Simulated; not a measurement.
# Atoms in RuSb₂

RuSb₂ in the orthorhombic space group Pnnm, a = 6.023 Å, b = 6.749 Å and c = 3.226 Å. This is the relaxed structure, by PBE.

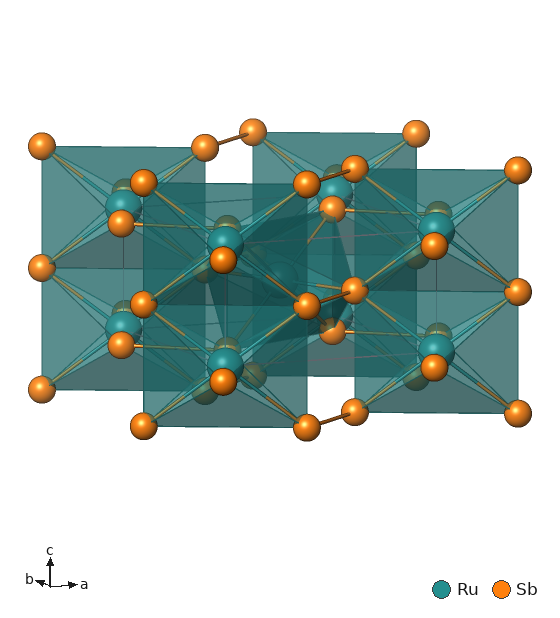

The Ru atoms sit inside the shaded polyhedra. Thin lines mark the conventional cell. Atoms beyond the cell are drawn where they complete the neighbours of those inside.

Around each Ru lie six Sb, at the corners of a distorted octahedron, 2.65–2.68 Å away. The RuSb₆ octahedra share edges and corners with one another. Each Sb is bound to three Ru and one Sb. Taken together, the bonds run through the whole crystal in three dimensions.

With 2 formula units in a cell of 131.2 Å³ the density is 8.73 g/cm³.

Run time: 86 s on 4 threads of Arm Neoverse V1, shared host (cell relaxation, PBE, Sb2Ru, 6 atoms, k-mesh 6×6×10, cutoff 420 eV).
